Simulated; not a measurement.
Run report: Ti, single-point calculation

Ti (slab, 12 atoms in the cell), computed with DFT PBE, scalar-relativistic, plane waves, PAW, PAW set soft_1, no spin polarisation.

The structure derives from an entry of the Crystallography Open Database.

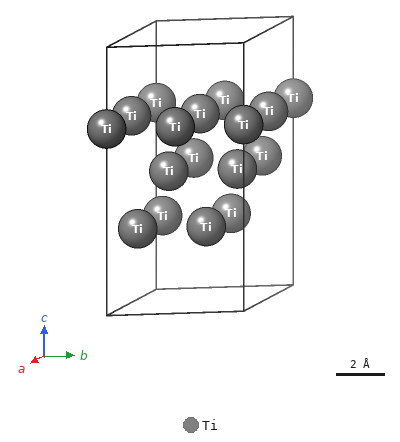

Fig. 1: The structure (spheres-only view of the cell of the calculation, with the vacuum cut short, seen slightly off an axis). An atom can appear more than once, as a periodic image.

### Input
```yaml
crystal:
  lattice:
    - [5.8150893888, 0.0, 0.0]
    - [-2.9075446944, 5.036015136, 0.0]
    - [0.0, 0.0, 19.9935258287]
  atoms:
    - { symbol: Ti, position: [0.3333333333, 0.1666666667, 0.2000647627] }
    - { symbol: Ti, position: [0.3333333333, 0.6666666667, 0.2000647627] }
    - { symbol: Ti, position: [0.8333333333, 0.1666666667, 0.2000647627] }
    - { symbol: Ti, position: [0.8333333333, 0.6666666667, 0.2000647627] }
    - { symbol: Ti, position: [0.1666666667, 0.3333333333, 0.3124429309] }
    - { symbol: Ti, position: [0.1666666667, 0.8333333333, 0.3124429309] }
    - { symbol: Ti, position: [0.6666666667, 0.3333333333, 0.3124429309] }
    - { symbol: Ti, position: [0.6666666667, 0.8333333333, 0.3124429309] }
    - { symbol: Ti, position: [0.0, 0.0, 0.4248138073] }
    - { symbol: Ti, position: [0.0, 0.5, 0.4248138073] }
    - { symbol: Ti, position: [0.5, 0.0, 0.4248138073] }
    - { symbol: Ti, position: [0.5, 0.5, 0.4248138073] }
basis:
  ecutwfc: 420
kpoints:
  mp_grid: { grid: [6, 6, 1] }
hamiltonian:
  xc: pbe
  pseudopotentials: { kind: paw, paw: { folder: soft_1 } }
scf:
  occupations: { method: gaussian, width: 0.1 }
output:
  forces: true
  eigenvalues: true
  write_density: true
  write_potential: true
  elf: true
  volumetric_format: npy
efield:
  axis: 3
  dipole_correction: true
  ramp_width: 0.04
```

Run on 2 threads of AMD EPYC (Zen 3), 32 GiB of memory available, shared host.

Launch command:
```bash
dft run input.yaml --threads 2 --pin off --max-ram 6144MiB --backend cpu --events-out ev --progress --plain --runs-dir out
```

### Log
```
Engine: dft, x86_64-unknown-linux-gnu
Pseudopotentials: kind: paw
Pseudopotential: Ti, paw, valence charge 12, recommended cutoff 420 eV (normal), [file]
Functional definition: PBE
  parameter kappa = 0.804
  parameter beta = 0.06672455060314922
  exchange = pbe_x(kappa = kappa, mu = beta*pi^2/3)
  correlation = pbe_c(beta = beta)
Crystal: 12 atoms, lattice volume = 585.508 Å³
Basis set: ecut = 420 eV, 11479 PW (Γ), exchange–correlation on 80×80×270 points (8 copies of the dense FFT grid, shifted against one another)
Bands: 87, of which v1, the nominal top of the filled ones, is band 72 counted from 1 (71 counted from 0)
Symmetry: 24 space group operations
Space group: P3m1 (ITA 156), of the structure as read, at distance tolerance 8.4e-5 Å
k-points: 7 of 36 (time reversal used)
Non-local potential: Ti, projectors of the file, l = 0: 3, l = 1: 2, l = 2: 3, l = 3: 1
PAW form: soft (Blöchl's): semilocal exchange-correlation on the pseudo side does not see the compensation charge
PAW one-centre angular grid: Ti, 590 points (default); XC on 64 Gauss nodes
Initial density: superposition of atomic densities (neutral atoms: chi_scale 0, normalization atom)
Initial wavefunctions: pseudopotential atomic-orbital guess
Functional: x = pbe(κ = 0.804, μ = 0.2195149727645171), c = pbe(β = 0.06672455060314922)
SCF iter   1: F=—  HF=-30001.602972 eV  |F-HF|=—  |Δ(HF+E_count)|=         —  Δρ=5.90e-2  dr2=1.71e2  ethr=3.10e-3  p=-0.000 e·Å  D=-9.78e-7 V/Å  ΔV_dip=0.00 eV  dr2_dipole=1.59e-6  V_vac-E_F(+/−)=7.87/7.87 eV  ⟨swp⟩=10.0  Hψ=2893  notcnv=0
efield: sawtooth ramp at fractional position 0.7924 (placed from the atoms, in the widest stretch of the axis that holds none; the zero of the levels goes with the place), width 0.0400; the density the first Hamiltonian is built on has a dipole p = -0.000 e·Å; the dipole correction subtracts the counter field D = -9.78e-7 V/Å, which shifts the + side's vacuum level by +0.00 eV against the − side's; the planar-averaged density in the ramp window peaks in size at 1.3e-6 e/Å³
preconditioner: auto → LDOS  [metal: Δε(μ)=0.029 eV  Ē_g=2.720 eV  σ=0.100 eV  W_gap=0.16  n_scr=78 (ndim 8)  ℏωp=10.6 eV  f_vac=0.545  D(μ)=22.09/eV (n_scr^D=190)  β→1.0]
SCF iter   2: F=—  HF=-29991.297561 eV  |F-HF|=—  |Δ(HF+E_count)|=    1.03e1  Δρ=3.44e-2  dr2=4.57e1  ethr=3.10e-3  p=-0.001 e·Å  D=-2.07e-4 V/Å  ΔV_dip=0.00 eV  dr2_dipole=7.88e-4  V_vac-E_F(+/−)=3.65/3.65 eV  ⟨swp⟩=5.1  Hψ=2022  notcnv=0  defer=15
SCF iter   3: F=—  HF=-29988.812036 eV  |F-HF|=—  |Δ(HF+E_count)|=    2.49e0  Δρ=8.11e-3  dr2=2.92e0  ethr=3.10e-3  p=0.001 e·Å  D=1.76e-4 V/Å  ΔV_dip=-0.00 eV  dr2_dipole=5.06e-4  V_vac-E_F(+/−)=5.25/5.25 eV  ⟨swp⟩=4.0  Hψ=1429  notcnv=0  defer=26
SCF iter   4: F=—  HF=-29988.510356 eV  |F-HF|=—  |Δ(HF+E_count)|=   3.02e-1  Δρ=2.57e-3  dr2=1.36e-1  ethr=2.03e-3  p=0.001 e·Å  D=1.69e-4 V/Å  ΔV_dip=-0.00 eV  dr2_dipole=3.07e-4  V_vac-E_F(+/−)=4.85/4.85 eV  ⟨swp⟩=2.4  Hψ=889  notcnv=0  defer=19
SCF iter   5: F=—  HF=-29988.520016 eV  |F-HF|=—  |Δ(HF+E_count)|=   9.66e-3  Δρ=2.06e-3  dr2=1.07e-1  ethr=9.44e-5  p=0.000 e·Å  D=1.07e-4 V/Å  ΔV_dip=-0.00 eV  dr2_dipole=9.57e-6  V_vac-E_F(+/−)=4.66/4.66 eV  ⟨swp⟩=3.1  Hψ=885  notcnv=0  defer=19
SCF iter   6: F=—  HF=-29988.518461 eV  |F-HF|=—  |Δ(HF+E_count)|=   1.55e-3  Δρ=6.08e-4  dr2=3.62e-3  ethr=7.42e-5  p=0.000 e·Å  D=6.59e-5 V/Å  ΔV_dip=-0.00 eV  dr2_dipole=9.02e-7  V_vac-E_F(+/−)=4.67/4.67 eV  ⟨swp⟩=1.9  Hψ=622  notcnv=0  defer=19
SCF iter   7: F=—  HF=-29988.518579 eV  |F-HF|=—  |Δ(HF+E_count)|=   1.18e-4  Δρ=1.53e-4  dr2=9.59e-4  ethr=2.52e-6  p=0.000 e·Å  D=3.61e-5 V/Å  ΔV_dip=-0.00 eV  dr2_dipole=5.87e-8  V_vac-E_F(+/−)=4.65/4.65 eV  ⟨swp⟩=2.9  Hψ=795  notcnv=0  defer=19
SCF iter   8: F=—  HF=-29988.518558 eV  |F-HF|=—  |Δ(HF+E_count)|=   2.12e-5  Δρ=1.20e-4  dr2=1.41e-4  ethr=6.66e-7  p=0.000 e·Å  D=1.97e-5 V/Å  ΔV_dip=-0.00 eV  dr2_dipole=1.10e-7  V_vac-E_F(+/−)=4.63/4.63 eV  ⟨swp⟩=2.4  Hψ=709  notcnv=0  defer=19
SCF iter   9: F=—  HF=-29988.518521 eV  |F-HF|=—  |Δ(HF+E_count)|=   3.71e-5  Δρ=2.12e-5  dr2=6.30e-6  ethr=9.76e-8  p=0.000 e·Å  D=5.15e-6 V/Å  ΔV_dip=-0.00 eV  dr2_dipole=1.89e-7  V_vac-E_F(+/−)=4.62/4.62 eV  ⟨swp⟩=3.0  Hψ=808  notcnv=0  defer=19
SCF iter  10: F=—  HF=-29988.518867 eV  |F-HF|=—  |Δ(HF+E_count)|=   3.45e-4  Δρ=9.23e-6  dr2=1.05e-6  ethr=4.38e-9  p=0.000 e·Å  D=6.08e-6 V/Å  ΔV_dip=-0.00 eV  dr2_dipole=2.50e-7  V_vac-E_F(+/−)=4.61/4.61 eV  ⟨swp⟩=3.7  Hψ=1135  notcnv=0  defer=19
SCF iter  11: F=-29988.518867 eV  HF=-29988.518867 eV  |F-HF|=2.75e-8  |Δ(HF+E_count)|=   1.50e-7  Δρ=2.54e-6  dr2=6.31e-8  ethr=6.94e-11  p=0.000 e·Å  D=2.58e-6 V/Å  ΔV_dip=-0.00 eV  dr2_dipole=3.87e-10  V_vac-E_F(+/−)=4.61/4.61 eV  ⟨swp⟩=22.9  Hψ=5571  notcnv=0
SCF 1 converged in 11 iterations: F = -29988.518867 eV  dr2 = 6.31e-8
  greatest PAW one-centre occupation: 0.999 electrons in one spin orbital (limit 2), on the Ti atom at site 3 (counted from 0), in its partial waves of l = 0
```

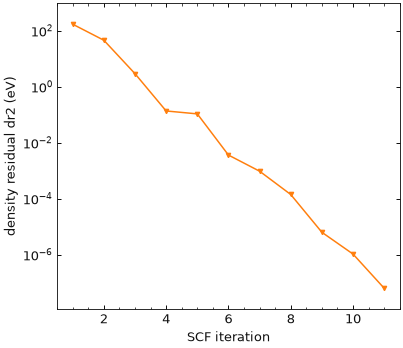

Fig. 2: Convergence of the self-consistent field: density residual dr2 against the SCF iteration. The residual falls at every step.

```
WARN: The output density's exchange-correlation potential varies sharply where the density is thin. Do not read a vacuum level from v_tot or v_xc, or from such a field of the output density. On a cell that repeats whose density bears no net charge and no dipole along the vacuum's axis use v_es (v_loc + v_h of the components); under efield.dipole_correction with no amplitude use v_es + v_field, which holds any external_charges[].barrier, or the levels of the report's work_function block, which leave it out; under a non-zero efield.amplitude the vacuum is tilted and has no level; on a cell that repeats and bears such a dipole with no correction it is tilted too, and efield.dipole_correction with no amplitude gives each side of its ramp a level where efield: is served; in a cell that repeats whose density bears a net charge (total_charge, or a fill off its count) it is curved and has none; of a slab under crystal.periodic whose density bears no net charge use v_es, which has a level on each side, short of where the two are joined; of another it falls or rises all the way out and has none; of a slab beside external_charges read slab_vacuum_level instead, which it has where they leave it neutral. The grid or the basis barely resolves most such structure, and the values can differ between equally converged runs; as a rule a tighter scf.convergence.dr2_threshold does not remove it. Where the density itself ripples (under the LDA too) a higher basis.ecutwfc lessens it. The files hold the spikes' plane waves up to the density's cutoff. Files: v_tot_of_output_density and the like, and their columns of v_z.tsv (output.write_potential); v_xc_of_output_density and the like, and their columns of v_comp_z.tsv (output.write_potential_components). Measured: with its Gaussian average of σ = 0.25 Å subtracted twice, the exchange-correlation potential is over 0.1 eV at 2044 of the grid points where the equally averaged density (valence and model cores) is under 1e-3 e/Å³, and 0.655 eV at the most among them, at an averaged density of 1.1e-7 e/Å³. The input density's (outcome.potential() and, of a run that writes arrays, v_tot and v_xc) is over 0.1 eV, so measured, at 116 points of its own thin density, 0.145 eV at the most. See output.write_potential in the manual, Limitations
SCF converged after 11 iterations
Free energy (F): -29988.518867 eV
Harris-Foulkes:  -29988.518867 eV  (|F-HF|=2.75e-8)
Internal energy: -29988.384818 eV  (E = F + TS)
E sigma→0 (E₀):  -29988.451842 eV
Entropy (-TS):   -0.134049 eV (-11.171 meV/atom)
Fermi energy:    1.907315 eV
Dipole field:    D = 0.000018 V/Å  (p = 0.000058 e·Å, saw-weighted, corrected)
Work function:   Φ+ = 4.6114 eV   Φ− = 4.6118 eV
Levels:          The Fermi level and band energies are counted from a zero that moves with the ramp; work functions are not
--- Per-component energies (eV) ---
  E_band       = -3523.980694
  E_kinetic    = 3377.573539
  E_local      = -107515.761214  (includes V_loc(G=0)·N_el)
  E_nonlocal   = 731.635387
  E_hartree    = 51856.729946
  E_xc         = -1387.454167
  E_vxc        = -1736.628331  (∫ρ·V_xc dr)
  E_paw        = -12510.117927  (= ΣΔE_a)
  E_vpaw       = -2094.194565  (= ΣTr[D̂ρ^β])
  E_aug_tail   = -0.000949  (compensation charges beyond the density's cutoff)
  E_efield     = 0.000000  (sawtooth field / dipole correction)
  E_vefield    = -0.000000  (∫n·V_field dr)
  E_ewald      = 35459.010567
  E_smearing   = -0.134049  (= −TS)
  E_closure    = -0.000000  (closes the sum)
  Σ components = -29988.518867   (vs F -29988.518867, Δ=0.00e0)
--- Forces (eV/Å), atoms counted from 1 ---
  atom   1  Ti     0.00000000     0.00000000    -0.00009314
  atom   2  Ti     0.00000000     0.00000000    -0.00009314
  atom   3  Ti     0.00000000     0.00000000    -0.00009314
  atom   4  Ti     0.00000000     0.00000000    -0.00009314
  atom   5  Ti     0.00000000     0.00000000    -0.00039581
  atom   6  Ti     0.00000000     0.00000000    -0.00039581
  atom   7  Ti     0.00000000     0.00000000    -0.00039581
  atom   8  Ti     0.00000000     0.00000000    -0.00039581
  atom   9  Ti    -0.00000000    -0.00000000     0.00047377
  atom  10  Ti    -0.00000000    -0.00000000     0.00047377
  atom  11  Ti    -0.00000000    -0.00000000     0.00047377
  atom  12  Ti    -0.00000000    -0.00000000     0.00047377
  max |Σ_I F_I| component: 6.07e-5 eV/Å
--- Band table (eV; the first three rows and the last of 7) ---
  k-point 0: bands = ["-54.8911", "-54.8787", "-54.7981", "-54.7981", "-54.7981", "-54.7968", "-54.7968", "-54.7968", "-54.5425", "-54.4717", "-54.4717", "-54.4717", "-31.4270", "-31.4270", "-31.4270", "-31.3682", "-31.3682", "-31.3682", "-31.3674", "-31.2708", "-31.2708", "-31.2708", "-31.1806", "-31.1036", "-31.1036", "-31.1036", "-30.9947", "-30.9947", "-30.9947", "-30.9765", "-30.9765", "-30.9765", "-30.8976", "-30.8976", "-30.8976", "-30.8647", "-30.8647", "-30.8581", "-30.8581", "-30.7055", "-30.7055", "-30.7055", "-30.6717", "-30.6360", "-30.6360", "-30.6360", "-30.5290", "-30.5290", "-3.6676", "-2.2971", "-1.0376", "-0.5338", "-0.5338", "-0.5338", "-0.3641", "-0.3641", "-0.3641", "0.0782", "0.0782", "0.0782", "0.3503", "0.3503", "0.3503", "1.0333", "1.0333", "1.0333", "1.8373", "1.8574", "2.3204", "2.3204", "2.3204", "2.4295", "2.4295", "2.4295", "2.6048", "2.6048", "2.7365", "2.7767", "2.7767", "2.7767", "2.8149", "2.8301", "2.8301", "2.8635", "2.8635", "3.0473", "3.0473"]
  k-point 1: bands = ["-54.8849", "-54.8732", "-54.8045", "-54.8023", "-54.7982", "-54.7982", "-54.7968", "-54.7968", "-54.5378", "-54.4764", "-54.4717", "-54.4717", "-31.4076", "-31.4076", "-31.3952", "-31.3555", "-31.3498", "-31.3498", "-31.3353", "-31.2588", "-31.2588", "-31.2569", "-31.1793", "-31.1201", "-31.1108", "-31.1108", "-31.0129", "-31.0129", "-31.0002", "-31.0002", "-30.9861", "-30.9686", "-30.9015", "-30.8978", "-30.8877", "-30.8877", "-30.8817", "-30.8735", "-30.8662", "-30.7020", "-30.7020", "-30.6990", "-30.6670", "-30.6531", "-30.6531", "-30.6289", "-30.5606", "-30.5363", "-3.4720", "-2.1091", "-0.8599", "-0.6673", "-0.4451", "-0.4451", "-0.4241", "-0.2729", "-0.2729", "0.2074", "0.2431", "0.2431", "0.4366", "0.4444", "0.4444", "1.0672", "1.0672", "1.0730", "1.8185", "1.8358", "2.1254", "2.1845", "2.1845", "2.3065", "2.3726", "2.3726", "2.4082", "2.5908", "2.6561", "2.6639", "2.6639", "2.7256", "2.8227", "2.8241", "2.8340", "2.8340", "2.8613", "2.9193", "2.9708"]
  k-point 2: bands = ["-54.8681", "-54.8583", "-54.8216", "-54.8174", "-54.7982", "-54.7982", "-54.7968", "-54.7968", "-54.5248", "-54.4894", "-54.4717", "-54.4717", "-31.3603", "-31.3603", "-31.3235", "-31.3168", "-31.3046", "-31.3046", "-31.2470", "-31.2309", "-31.2309", "-31.2255", "-31.1783", "-31.1504", "-31.1330", "-31.1330", "-31.0558", "-31.0558", "-31.0525", "-31.0525", "-31.0050", "-30.9916", "-30.9626", "-30.9471", "-30.8976", "-30.8880", "-30.8608", "-30.8608", "-30.8319", "-30.7054", "-30.7054", "-30.6856", "-30.6856", "-30.6842", "-30.6640", "-30.6431", "-30.6094", "-30.5559", "-2.9168", "-1.5897", "-1.2576", "-0.4843", "-0.3812", "-0.2539", "-0.2539", "-0.0128", "-0.0128", "0.3716", "0.6403", "0.6403", "0.6917", "0.6978", "0.6978", "1.1604", "1.1604", "1.1874", "1.5941", "1.6908", "1.7820", "1.7820", "1.8640", "1.8791", "2.0424", "2.0536", "2.0536", "2.3081", "2.3458", "2.3458", "2.3659", "2.4765", "2.5502", "2.5502", "2.8260", "2.8260", "2.8669", "2.8679", "2.9419"]
  k-point 6: bands = ["-54.8333", "-54.8333", "-54.8333", "-54.8277", "-54.8277", "-54.8277", "-54.7865", "-54.7865", "-54.4983", "-54.4983", "-54.4983", "-54.4628", "-31.2853", "-31.2763", "-31.2763", "-31.2763", "-31.2378", "-31.2378", "-31.2148", "-31.1889", "-31.1889", "-31.1889", "-31.1559", "-31.1559", "-31.1559", "-31.1547", "-31.1547", "-31.1547", "-31.1472", "-31.1472", "-30.9675", "-30.9675", "-30.9675", "-30.9674", "-30.9674", "-30.9674", "-30.8136", "-30.8135", "-30.7674", "-30.7674", "-30.7674", "-30.7031", "-30.6755", "-30.6755", "-30.6755", "-30.6191", "-30.6191", "-30.6191", "-1.6473", "-1.6473", "-1.6473", "-0.5136", "-0.5136", "-0.5136", "0.5173", "0.5176", "0.5884", "0.5884", "0.5884", "0.6047", "1.1507", "1.1507", "1.1507", "1.1960", "1.1961", "1.3009", "1.3009", "1.3009", "1.3346", "1.3346", "1.3346", "1.7301", "1.7988", "1.7988", "1.7988", "1.8769", "1.8769", "1.8769", "2.0445", "2.0445", "2.1373", "2.2943", "3.0091", "3.0091", "3.0091", "3.0969", "3.0969"]
```

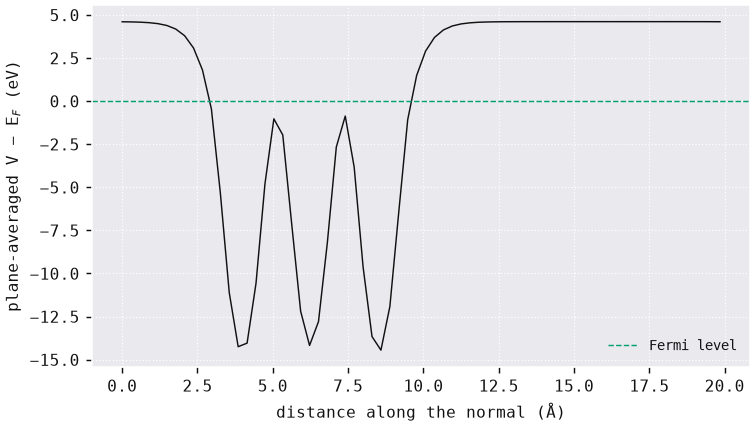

Fig. 3: Plane average of the electrostatic potential energy of an electron across the cell, from the Fermi level. The vacuum level lies 4.61 eV above the Fermi level.

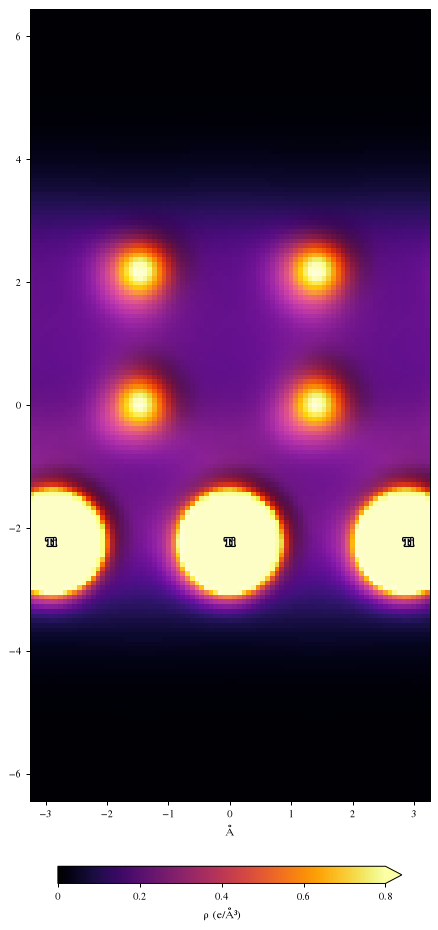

Fig. 4: Valence electron density on the (100) plane of the calculation cell, a cut from vacuum to vacuum. Ti–Ti (2.91 Å): ρ is about 0.19 e/Å³ halfway. The density dies away to nearly zero in the vacuum. Core electrons are frozen (PAW), so the fields are smoothed inside the atomic spheres.

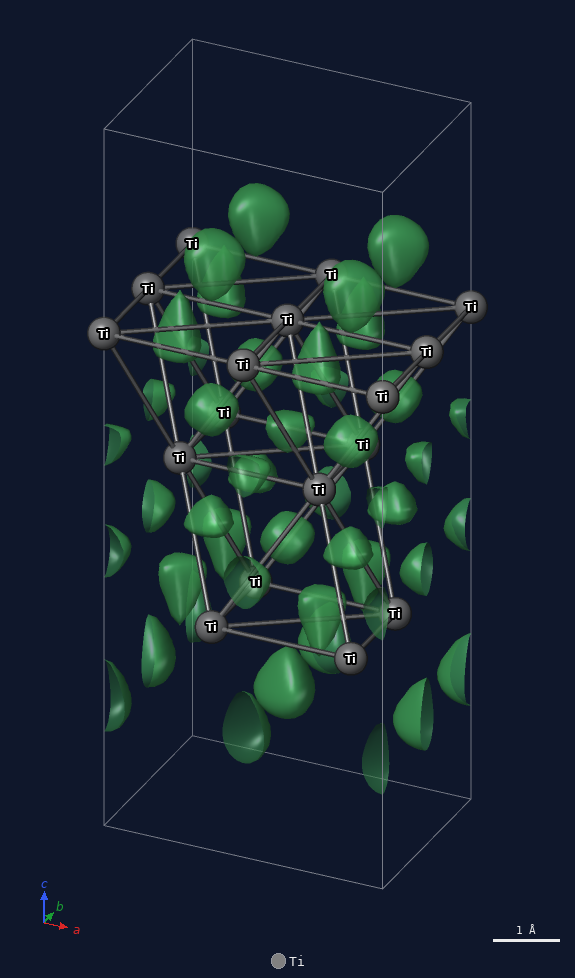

Fig. 5: Isosurface of the ELF at 0.6 (green), seen slightly off an axis. Core shells and regions of very low density are left out. Sticks mark near contacts. Values along the shortest contacts: Ti–Ti (2.80 Å): the ELF is about 0.25 at the midpoint; no shared electron pair. Ti–Ti (2.91 Å): the ELF is about 0.25 at the midpoint; no localised pair between them.

### Key numbers

- outcome: converged
- electrons treated: 144
- free energy: −29988.5189 eV
- work function, top face: 4.61 eV
- work function, bottom face: 4.61 eV
- Fermi energy: 1.907 eV
- gap on the k-point mesh: none (metallic)
- work function (upper face): 4.61 eV
- largest force (length of the vector): under 0.001 eV/Å
- wall time: 21 s (CPU time 41 s)
- peak memory: 1 GiB

### Notes

Warnings of the run: the exchange-correlation potential is rough where the density is thin.
